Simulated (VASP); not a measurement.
# A VASP study of ZrS2 (r2SCAN): structure first, properties next, part 3 of 5

How well does r2SCAN reproduce what experiment finds for ZrS2? The cell is relaxed first, and properties follow on it. The start is a computed cell from the Materials Project.

VASP 6.6.1; r2SCAN; plane waves and PAW (Zr_sv, S).

So far, gap on the k-mesh (eV): step 2 (relaxing cell and atoms (r2SCAN)) 1.45; step 5 (total and projected DOS (r2SCAN)) 1.39.

## (6) Zone-centre phonons (r2SCAN)

Zone-centre modes test whether the atoms sit at a minimum within this cell. IBRION = 6 takes the force constants from differences of forces between displaced cells, so the forces must be tight.

INCAR reads:

```
SYSTEM = ZrS2
PREC = Accurate
ENCUT = 400
EDIFF = 1E-08
NELM = 100
ISMEAR = 0
SIGMA = 0.05
LREAL = .FALSE.
ALGO = Normal
METAGGA = R2SCAN
LASPH = .TRUE.
NBANDS = 18
LORBIT = 11
LWAVE = .FALSE.
LCHARG = .FALSE.
KPAR = 2
IBRION = 6
NFREE = 2
POTIM = 0.015
ISIF = 2
NSW = 1
```

POSCAR reads:

```
ZrS2
1.0
    3.6930938219      0.0000000000      0.0000000000
   -1.8465469109      3.1983130683      0.0000000000
    0.0000000000      0.0000000000      6.0605141059
Zr S
1 2
Direct
    0.0000000000      0.0000000000      0.0000000000
    0.6666666700      0.3333333300      0.7632653342
    0.3333333300      0.6666666700      0.2367346658
```

KPOINTS reads:

```
Automatic mesh
0
Gamma
14 14 7
0 0 0
```

PAW data sets: Zr_sv and S (PBE family, release 64).

Started as:

```
mpirun -np 2 vasp_std
```

Output:

```text
[... set-up lines as in an earlier step ...]
 entering main loop
       N       E                     dE             d eps       ncg     rms          rms(c)
DAV:   1     0.120106918648E+03    0.12011E+03   -0.10571E+04  5184   0.103E+03
DAV:   2    -0.452344150075E+02   -0.16534E+03   -0.16201E+03  6780   0.269E+02
DAV:   3    -0.541864242393E+02   -0.89520E+01   -0.89063E+01  8948   0.568E+01
DAV:   4    -0.543652600193E+02   -0.17884E+00   -0.17845E+00  7394   0.751E+00
DAV:   5    -0.543711670754E+02   -0.59071E-02   -0.59040E-02  8144   0.105E+00    0.173E+01
DAV:   6    -0.441381139752E+02    0.10233E+02   -0.71818E+00  7196   0.193E+01    0.807E+00
DAV:   7    -0.441222539732E+02    0.15860E-01   -0.79246E-01  6782   0.586E+00    0.391E+00
DAV:   8    -0.441597277097E+02   -0.37474E-01   -0.14293E-01  7182   0.218E+00    0.831E-01
DAV:   9    -0.441617719849E+02   -0.20443E-02   -0.21253E-02  6824   0.929E-01    0.518E-01
DAV:  10    -0.441625138803E+02   -0.74190E-03   -0.18944E-03  7690   0.305E-01    0.260E-01
DAV:  11    -0.441626306101E+02   -0.11673E-03   -0.60577E-04  6320   0.174E-01    0.795E-02
DAV:  12    -0.441626742860E+02   -0.43676E-04   -0.76901E-05  5792   0.665E-02    0.292E-02
DAV:  13    -0.441626764514E+02   -0.21654E-05   -0.76086E-06  8402   0.185E-02    0.950E-03
DAV:  14    -0.441626764702E+02   -0.18816E-07   -0.11193E-06  6766   0.824E-03    0.252E-03
DAV:  15    -0.441626763350E+02    0.13519E-06   -0.11035E-07  7972   0.224E-03    0.929E-04
DAV:  16    -0.441626764739E+02   -0.13884E-06   -0.84450E-09  3624   0.845E-04    0.701E-04
DAV:  17    -0.441626764479E+02    0.26016E-07   -0.22052E-09  3378   0.429E-04    0.666E-05
DAV:  18    -0.441626764551E+02   -0.72550E-08   -0.29291E-10  3220   0.136E-04
   1 F= -.44162676E+02 E0= -.44162676E+02  d E =-.167750E-15
 Found     4 degrees of freedom:
 Finite differences POTIM= 0.01500 DOF=   4
 bond charge predicted
       N       E                     dE             d eps       ncg     rms          rms(c)
DAV:   1    -0.441536375346E+02    0.90389E-02   -0.63171E-01 13392   0.808E+00    0.137E-01
DAV:   2    -0.441621330183E+02   -0.84955E-02   -0.22937E-02 15732   0.126E+00    0.729E-02
DAV:   3    -0.441622448608E+02   -0.11184E-03   -0.29154E-04 17990   0.127E-01    0.452E-02
DAV:   4    -0.441622791508E+02   -0.34290E-04   -0.39026E-05 17160   0.542E-02    0.585E-03
DAV:   5    -0.441622800466E+02   -0.89572E-06   -0.17293E-06 19226   0.985E-03    0.540E-03
DAV:   6    -0.441622801062E+02   -0.59588E-07   -0.13764E-07 19378   0.243E-03    0.342E-03
DAV:   7    -0.441622801273E+02   -0.21107E-07   -0.58739E-08 16532   0.178E-03    0.592E-04
DAV:   8    -0.441622801294E+02   -0.21009E-08   -0.39859E-09  8644   0.454E-04
   2 F= -.44162280E+02 E0= -.44162280E+02  d E =-.239951E-15
[...]
3 F= -.44162280E+02 E0= -.44162280E+02  d E =-.244803E-15
[...]
4 F= -.44161003E+02 E0= -.44161003E+02  d E =-.391644E-15
[...]
5 F= -.44161003E+02 E0= -.44161003E+02  d E =-.389741E-15
[...]
6 F= -.44162150E+02 E0= -.44162150E+02  d E =-.856084E-16
[...]
7 F= -.44162150E+02 E0= -.44162150E+02  d E =-.863435E-16
[...]
8 F= -.44161449E+02 E0= -.44161449E+02  d E =-.602659E-16
 Finite differences progress:
  Degree of freedom:   4/  4
  Displacement:        1/  2
  Total:               7/  8
 bond charge predicted
       N       E                     dE             d eps       ncg     rms          rms(c)
DAV:   1    -0.441593876498E+02    0.20612E-02   -0.10215E+00  5198   0.443E+00    0.536E-01
DAV:   2    -0.441618094114E+02   -0.24218E-02   -0.33688E-02  5954   0.105E+00    0.219E-01
DAV:   3    -0.441617760948E+02    0.33317E-04   -0.11943E-03  7942   0.180E-01    0.138E-01
DAV:   4    -0.441617269937E+02    0.49101E-04   -0.20732E-04  6272   0.796E-02    0.581E-02
DAV:   5    -0.441617308209E+02   -0.38272E-05   -0.40949E-05  6856   0.368E-02    0.160E-02
DAV:   6    -0.441617302996E+02    0.52127E-06   -0.31561E-06  6280   0.117E-02    0.105E-02
DAV:   7    -0.441617300836E+02    0.21598E-06   -0.12004E-06  5890   0.598E-03    0.302E-03
DAV:   8    -0.441617301108E+02   -0.27170E-07   -0.14141E-07  6252   0.217E-03    0.992E-04
DAV:   9    -0.441617301462E+02   -0.35390E-07   -0.62927E-09  3490   0.587E-04    0.319E-04
DAV:  10    -0.441617301724E+02   -0.26235E-07   -0.62569E-09  3290   0.515E-04    0.149E-04
DAV:  11    -0.441617301676E+02    0.48012E-08   -0.10572E-09  3196   0.225E-04
   9 F= -.44161730E+02 E0= -.44161730E+02  d E =-.157611E-14
 Finite differences progress:
  Degree of freedom:   4/  4
  Displacement:        2/  2
  Total:               8/  8
```

It took 58 min on 2 MPI ranks of AMD EPYC 7R43, shared host; peak memory 1.8 GiB.

OUTCAR, selected parts (step 6):

```text
   k-points           NKPTS =    144   k-points in BZ     NKDIM =    144   number of bands    NBANDS=     18

   NELECT =      24.0000    total number of electrons

 E-fermi :   4.1021

 k-point     1 :       0.0000    0.0000    0.0000
  band No.  band energies     occupation
    ...
      8       0.9984      2.00000
      9       0.9984      2.00000
     10       3.7522      2.00000
     11       3.7522      2.00000
     12       3.7971      2.00000
     13       5.7677      0.00000
     14       5.7677      0.00000
     15       6.6429      0.00000
     16       9.1834      0.00000
     17       9.1834      0.00000
    ...

  Total       -0.2092472     -0.2092472     -0.2001756     -0.0000000      0.0000000      0.0000000
  in kB       -4.6832728     -4.6832728     -4.4802366     -0.0000000      0.0000000      0.0000000
  external PRESSURE =      -4.6155941 kB  Pullay stress =       0.0000000 kB

 POSITION                                       TOTAL-FORCE (eV/Angst)
 -----------------------------------------------------------------------------------
      0.00000      0.00000      0.00000        -0.000000      0.000000     -0.110473
      1.84655      1.06610      4.61078         0.000000     -0.000000      0.134315
     -0.00000      2.13221      1.43473        -0.000000      0.000000     -0.023842
 -----------------------------------------------------------------------------------
    total drift:                                0.000000      0.000000      0.000058

  FREE ENERGIE OF THE ION-ELECTRON SYSTEM (eV)
  ---------------------------------------------------
  free  energy   TOTEN  =       -44.1617301676 eV

  energy  without entropy=      -44.1617301676  energy(sigma->0) =      -44.16173017

 Eigenvectors and eigenvalues of the dynamical matrix
 ----------------------------------------------------

   1 f  =    9.797713 THz    61.560846 2PiTHz  326.816526 cm-1    40.520067 meV
             X         Y         Z           dx          dy          dz
      0.000000  0.000000  0.000000     0.000000    0.000000   -0.642389
      1.846547  1.066104  4.625780     0.000000    0.000000    0.541912
     -0.000000  2.132209  1.434734    -0.000000   -0.000000    0.541912

   2 f  =    9.494899 THz    59.658209 2PiTHz  316.715734 cm-1    39.267729 meV
             X         Y         Z           dx          dy          dz
      0.000000  0.000000  0.000000     0.000000    0.000000   -0.000000
      1.846547  1.066104  4.625780     0.000000    0.000000    0.707107
     -0.000000  2.132209  1.434734    -0.000000   -0.000000   -0.707107

   3 f  =    7.611362 THz    47.823598 2PiTHz  253.887707 cm-1    31.478050 meV
             X         Y         Z           dx          dy          dz
      0.000000  0.000000  0.000000    -0.000000   -0.000000    0.000000
      1.846547  1.066104  4.625780     0.600789    0.372898   -0.000000
     -0.000000  2.132209  1.434734    -0.600789   -0.372898    0.000000

   4 f  =    7.611362 THz    47.823598 2PiTHz  253.887707 cm-1    31.478050 meV
             X         Y         Z           dx          dy          dz
      0.000000  0.000000  0.000000    -0.000000    0.000000    0.000000
      1.846547  1.066104  4.625780     0.372898   -0.600789    0.000000
     -0.000000  2.132209  1.434734    -0.372898    0.600789    0.000000

   5 f  =    4.782800 THz    30.051217 2PiTHz  159.537026 cm-1    19.780061 meV
             X         Y         Z           dx          dy          dz
      0.000000  0.000000  0.000000    -0.546223   -0.339030   -0.000000
      1.846547  1.066104  4.625780     0.460182    0.285626    0.000000
     -0.000000  2.132209  1.434734     0.460182    0.285626    0.000000

   6 f  =    4.782800 THz    30.051217 2PiTHz  159.537026 cm-1    19.780061 meV
             X         Y         Z           dx          dy          dz
      0.000000  0.000000  0.000000     0.339030   -0.546223    0.000000
      1.846547  1.066104  4.625780    -0.285626    0.460182    0.000000
     -0.000000  2.132209  1.434734    -0.285626    0.460182    0.000000

   7 f/i=    0.001423 THz     0.008941 2PiTHz    0.047466 cm-1     0.005885 meV
             X         Y         Z           dx          dy          dz
      0.000000  0.000000  0.000000    -0.000000    0.000000    0.766379
      1.846547  1.066104  4.625780    -0.000000    0.000000    0.454238
     -0.000000  2.132209  1.434734    -0.000000    0.000000    0.454238

   8 f/i=    0.002403 THz     0.015095 2PiTHz    0.080139 cm-1     0.009936 meV
             X         Y         Z           dx          dy          dz
      0.000000  0.000000  0.000000    -0.734281   -0.218014   -0.000000
      1.846547  1.066104  4.625780    -0.435786   -0.129389   -0.000000
     -0.000000  2.132209  1.434734    -0.435786   -0.129389   -0.000000

   9 f/i=    0.002403 THz     0.015095 2PiTHz    0.080139 cm-1     0.009936 meV
             X         Y         Z           dx          dy          dz
      0.000000  0.000000  0.000000     0.218014   -0.734281    0.000000
      1.846547  1.066104  4.625780     0.129389   -0.435786    0.000000
     -0.000000  2.132209  1.434734     0.129389   -0.435786    0.000000

 ELASTIC MODULI CONTR FROM IONIC RELAXATION (kBar)
 Direction    XX          YY          ZZ          XY          YZ          ZX
 --------------------------------------------------------------------------------
 XX        -437.1330   -306.2198   -595.4975     -0.0000    208.3687      0.0000
 YY        -306.2198   -437.1330   -595.4975     -0.0000   -208.3687     -0.0000
 ZZ        -595.4975   -595.4975   -954.1024     -0.0000      0.0000      0.0000
 XY          -0.0000     -0.0000     -0.0000    -65.4566     -0.0000    208.3684
 YZ         208.3687   -208.3687      0.0000     -0.0000   -663.3025     -0.0000
 ZX           0.0000     -0.0000      0.0000    208.3684     -0.0000   -663.3005
 --------------------------------------------------------------------------------

[... 6 parts as in an earlier step ...]

[... 10 further parts left out ...]
```

The last energy, forces, stress and levels in OUTCAR belong to the last displaced cell, not to the cell of POSCAR.

Numbers from this step:

* bands: 18
* irreducible k points: 144
* pressure of the cell: -0.06582 GPa
* largest force of the cell: 0.009228 eV/Å

Transverse limit, no LO-TO splitting. Modes at Γ, with each element's share of the kinetic energy:

```csv
mode,frequency (cm⁻¹),symmetry,Zr %,S %
1,-0.1,acoustic,59,41
2,-0.1,acoustic,59,41
3,0.0,acoustic,59,41
4,159.5,Eu,41,59
5,159.5,Eu,41,59
6,253.9,Eg,0,100
7,253.9,Eg,0,100
8,316.7,A1g,0,100
9,326.8,A2u,41,59
```

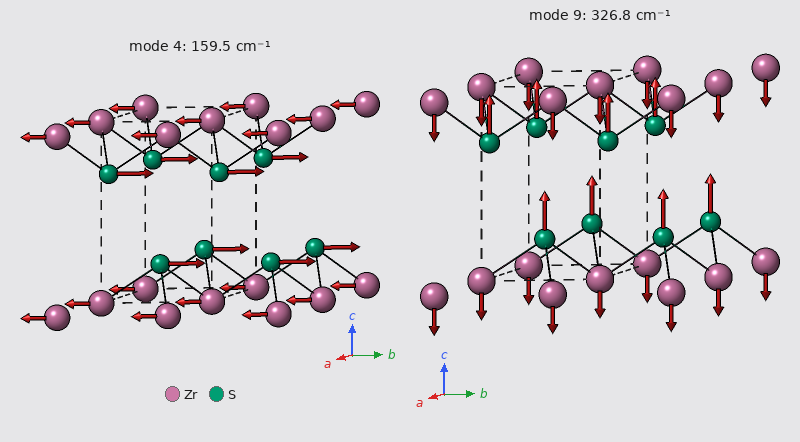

Displacement patterns of modes 4 and 9 at Γ; arrows are exaggerated. Bonds to atoms that aren't drawn are left out. 2×2×1 cells are drawn. Some periodic images of atoms are drawn too.

The three acoustic modes lie within 0.1 cm⁻¹ of zero, and all others are real. By the characters of their eigenvectors the optical modes sort into (cm⁻¹) Raman active: Eg 254, A1g 317; infrared active: Eu 160, A2u 327. With a centre of inversion no mode is active in both.

## (7) Volume scan with r2SCAN

An equation of state needs energies on both sides of the minimum, all on one mesh and cutoff.

INCAR, as its differences from that of step 6:

```diff
@@ -3,3 +3,3 @@
 ENCUT = 400
-EDIFF = 1E-08
+EDIFF = 1E-06
 NELM = 100
@@ -16,6 +16,2 @@
 KPAR = 2
-IBRION = 6
-NFREE = 2
-POTIM = 0.015
 ISIF = 2
-NSW = 1
```

POSCAR reads:

```
ZrS2
1.0
    3.6177034061      0.0000000000      0.0000000000
   -1.8088517030      3.1330230530      0.0000000000
    0.0000000000      0.0000000000      5.9367954298
Zr S
1 2
Direct
    0.0000000000      0.0000000000      0.0000000000
    0.6666666700      0.3333333300      0.7632653342
    0.3333333300      0.6666666700      0.2367346658
```

KPOINTS reads:

```
Automatic mesh
0
Gamma
6 6 3
0 0 0
```

Started as:

```
mpirun -np 2 vasp_std
```

Output:

```text
[... set-up lines as in an earlier step ...]
 entering main loop
       N       E                     dE             d eps       ncg     rms          rms(c)
DAV:   1     0.117674053307E+03    0.11767E+03   -0.10781E+04   612   0.103E+03
DAV:   2    -0.449955841279E+02   -0.16267E+03   -0.15987E+03   788   0.272E+02
DAV:   3    -0.539958790760E+02   -0.90003E+01   -0.89481E+01  1082   0.564E+01
DAV:   4    -0.541314493132E+02   -0.13557E+00   -0.13534E+00   852   0.684E+00
DAV:   5    -0.541363728820E+02   -0.49236E-02   -0.49215E-02   956   0.924E-01    0.197E+01
DAV:   6    -0.440697894137E+02    0.10067E+02   -0.68516E+00   828   0.191E+01    0.878E+00
DAV:   7    -0.440343158374E+02    0.35474E-01   -0.82332E-01   800   0.604E+00    0.407E+00
DAV:   8    -0.440681184029E+02   -0.33803E-01   -0.13741E-01   852   0.215E+00    0.877E-01
DAV:   9    -0.440698608815E+02   -0.17425E-02   -0.15870E-02   734   0.818E-01    0.515E-01
DAV:  10    -0.440703129737E+02   -0.45209E-03   -0.19368E-03   868   0.302E-01    0.235E-01
DAV:  11    -0.440703911155E+02   -0.78142E-04   -0.34524E-04   750   0.131E-01    0.655E-02
DAV:  12    -0.440704258751E+02   -0.34760E-04   -0.33537E-05   806   0.489E-02    0.196E-02
DAV:  13    -0.440704264337E+02   -0.55859E-06   -0.32636E-06   710   0.111E-02
   1 F= -.44070426E+02 E0= -.44070426E+02  d E =-.118558E-26
```

Wall time 39 s (2 MPI ranks); peak memory 0.25 GiB.

Parts of OUTCAR (step 7):

```text
   ENCUT  =  400.0 eV  29.40 Ry    5.42 a.u.   5.90  5.90  9.68*2*pi/ulx,y,z

   NELECT =      24.0000    total number of electrons

 E-fermi :   4.8066

 k-point     1 :       0.0000    0.0000    0.0000
  band No.  band energies     occupation
    ...
      8       1.3737      2.00000
      9       1.3737      2.00000
     10       4.3891      2.00000
     11       4.3891      2.00000
     12       4.3900      2.00000
     13       6.3963      0.00000
     14       6.3963      0.00000
     15       7.3826      0.00000
     16      10.1229      0.00000
     17      10.1229      0.00000
    ...

  Total        2.9240396      2.9240396      2.3924983      0.0000000      0.0000000     -0.0000000
  in kB       69.6217932     69.6217932     56.9657190      0.0000000      0.0000000     -0.0000000
  external PRESSURE =      65.4031018 kB  Pullay stress =       0.0000000 kB

 POSITION                                       TOTAL-FORCE (eV/Angst)
 -----------------------------------------------------------------------------------
      0.00000      0.00000      0.00000        -0.000000      0.000000      0.000000
      1.80885      1.04434      4.53135         0.000000     -0.000000     -0.798228
     -0.00000      2.08868      1.40545        -0.000000      0.000000      0.798228
 -----------------------------------------------------------------------------------
    total drift:                                0.000000      0.000000     -0.000000

  FREE ENERGIE OF THE ION-ELECTRON SYSTEM (eV)
  ---------------------------------------------------
  free  energy   TOTEN  =       -44.0704264337 eV

  energy  without entropy=      -44.0704264337  energy(sigma->0) =      -44.07042643

[... 4 parts as in an earlier step ...]

[... 12 further parts left out ...]
```

The scan keeps the cell's shape and the fractional positions fixed.

Numbers from this step:

```
electronic steps               : 13
irreducible k points           : 17
free energy (TOTEN)            : -44.07 eV
Fermi energy                   : 4.807 eV
pressure                       : 6.540 GPa
valence top at k               : 0.1667, 0, 0
conduction bottom at k         : 0.5, 0, 0.3333
gap on the k-mesh              : 1.415 eV
least direct gap on the k-mesh : 2.006 eV
```

Force by atom:

```
atom  x (eV/Å)  y (eV/Å)  z (eV/Å)   size
 Zr1     0.000     0.000     0.000  0.000
  S2     0.000     0.000    -0.798  0.798
  S3     0.000     0.000     0.798  0.798
```

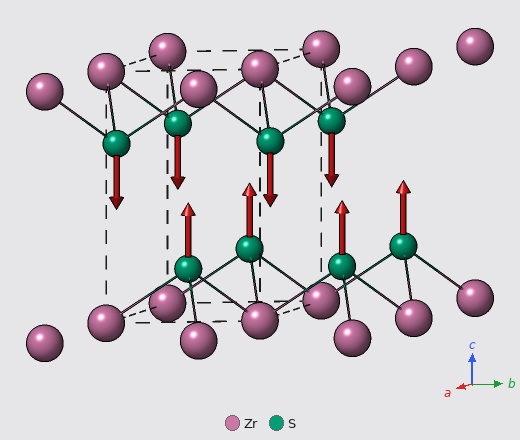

Force as arrows, the longest 0.798 eV/Å. Bonds to atoms that aren't drawn are left out. 2×2×1 cells are drawn. Some periodic images of atoms are drawn too.

The pressure here is 6.54 GPa.

[end of part 3 of 5]

[Lines on the potential files, build, host, timing and source positions are cut from VASP's logs without a mark.]

[Logs are printed without paths, hosts, clocks, repeated set-up lines and the standing remarks that a program may print on its own settings, such as how far it seeks lower states.]

[Hosts, paths, dates, database ids (printed as entryN), source tags and the programs' standing remarks are cut or masked in the printed files.]

[A measured line is paired with the nearest computed mode of its activity, which favours agreement.]

[In band tables of VASP the shares of atoms and orbitals are scaled to a sum of 1 inside the atoms' spheres.]
